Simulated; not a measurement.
**Single-point calculation, with input and output: C₃H₆InN**

C₃H₆InN, computed with RKS r2SCAN/def2-TZVPP.

Some settings of this run were made unusual or wrong on purpose. The geometry comes from this level: PBE0-D4/def2-TZVP.

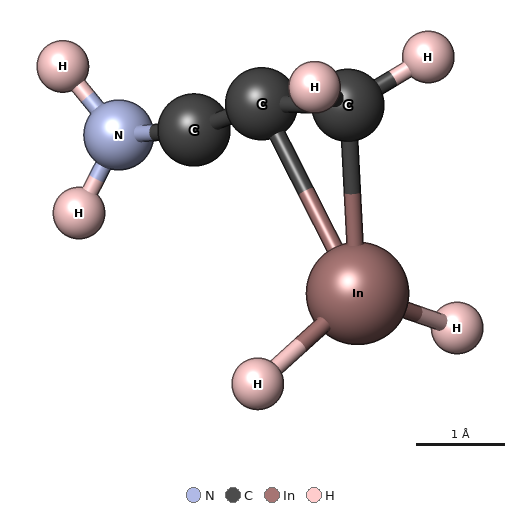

Fig. 1: The structure (ball-and-stick view, seen at an oblique angle). Sticks mark near contacts.

**Input file**
```yaml
crystal:
  periodic: [false, false, false]
  atoms:
    - {symbol: N, position_ang: [-0.778690, 2.131966, 0.866031]}
    - {symbol: C, position_ang: [-0.395438, 0.857528, 0.675117]}
    - {symbol: C, position_ang: [-0.021885, -0.303383, 0.748691]}
    - {symbol: C, position_ang: [0.468934, -1.617556, 0.467653]}
    - {symbol: In, position_ang: [0.647515, -0.785406, -1.573324]}
    - {symbol: H, position_ang: [-1.278727, 2.314197, 1.723860]}
    - {symbol: H, position_ang: [-1.191667, 2.595036, 0.072169]}
    - {symbol: H, position_ang: [1.428796, -1.857590, 0.920680]}
    - {symbol: H, position_ang: [-0.255783, -2.420730, 0.582571]}
    - {symbol: H, position_ang: [2.141097, -0.025528, -1.938806]}
    - {symbol: H, position_ang: [-0.764171, -0.888523, -2.544632]}
basis:
  gaussian: {orbitals: def2-TZVPP, final_grid: {core_spheres: 1, valence_spheres: 1, degree: 5}}
hamiltonian: {xc: {name: r2SCAN}}
output: {forces: true}
```

Machine: 4 threads of Arm Neoverse V1, 23 GiB of memory available, shared host.

Launch command:
```bash
dft run in.yaml --threads 4 --pin off --events-out ev --progress --plain --max-ram 10444MiB
```

**The program's output**
```
Functional definition: r2SCAN
  name "r2SCAN"
  cite "Furness, Kaplan, Ning, Perdew & Sun, J. Phys. Chem. Lett. 11, 8208 (2020) doi:10.1021/acs.jpclett.0c02405"
  cite "Furness, Kaplan, Ning, Perdew & Sun, J. Phys. Chem. Lett. 11, 9248 (2020) doi:10.1021/acs.jpclett.0c03077"
  parent r2scan
  parameter k0 = 0.174
  parameter k1 = 0.065
  parameter a1 = 4.9479
  exchange = r2scan_x(k0 = k0, k1 = k1, a1 = a1)
  correlation = r2scan_c
1437 factors; their error is unknown
mean field evaluation 1: about -9857.0449 eV, gradient 7.7e1 eV
mean field evaluation 2: about -9817.7144 eV, gradient 1.3e2 eV
mean field evaluation 4: about -9870.5998 eV, gradient 1.2e1 eV
mean field evaluation 8: about -9870.9265 eV, gradient 1.2e-1 eV
mean field evaluation 16: about -9849.2574 eV, gradient 2.9e-1 eV
mean field evaluation 32: about -9849.2581 eV, gradient 2.7e-4 eV
a density is far from that of the atoms, so the factors are made again for it
1813 factors; integrals over basis functions are off by at most 8.7e-4 eV
mean field -9849.25784342 eV, -361.9535496790 hartree, gradient 4.2e-5 eV, S^2 0.000000; 0 other end points of the search recorded, 0 dependent functions left out
the calculation of the forces begins
reference -9849.25795993 eV, -361.9535539604 hartree; 26, 26 occupied and 232, 232 virtual orbitals, 1813 factors
Total energy: -9849.25795993 eV, -361.9535539604 hartree
Atom 0 at    -0.778690     2.131966     0.866031 Å, force    -2.585611   -13.848077    -0.168794 eV/Å
Atom 1 at    -0.395438     0.857528     0.675117 Å, force     7.701926   -24.057293     6.242268 eV/Å
Atom 2 at    -0.021885    -0.303383     0.748691 Å, force    -4.524271    22.194814   -12.976190 eV/Å
Atom 3 at     0.468934    -1.617556     0.467653 Å, force    -4.663858    17.923453    -2.551453 eV/Å
Atom 4 at     0.647515    -0.785406    -1.573324 Å, force    -3.894170    -4.872809    21.103647 eV/Å
Atom 5 at    -1.278727     2.314197     1.723860 Å, force     4.495275    -2.542461   -11.077236 eV/Å
Atom 6 at    -1.191667     2.595036     0.072169 Å, force     4.973074    -4.459309     7.294315 eV/Å
Atom 7 at     1.428796    -1.857590     0.920680 Å, force    -7.624127     1.937029    -4.576276 eV/Å
Atom 8 at    -0.255783    -2.420730     0.582571 Å, force     6.222056     6.716189    -1.785278 eV/Å
Atom 9 at     2.141097    -0.025528    -1.938806 Å, force     2.414605     1.288818    -0.346090 eV/Å
Atom 10 at    -0.764171    -0.888523    -2.544632 Å, force    -2.514898    -0.280355    -1.158914 eV/Å
Dipole moment:    -0.243441     0.151026     0.000778 e Å
```

**What the run reported**

| quantity | value |
| --- | --- |
| outcome | converged |
| total energy | −9849.2580 eV |
| SCF solution under orbital rotations | stable |
| largest force (length of the vector) | 26.105 eV/Å |
| dipole moment | 1.38 D |
| wall time | 9 s (CPU time 32 s) |
| peak memory | 0.67 GiB |

**What went wrong**

The input was spoiled on purpose: grid. The program still converged, but the numbers can't be taken as results for the intended system.
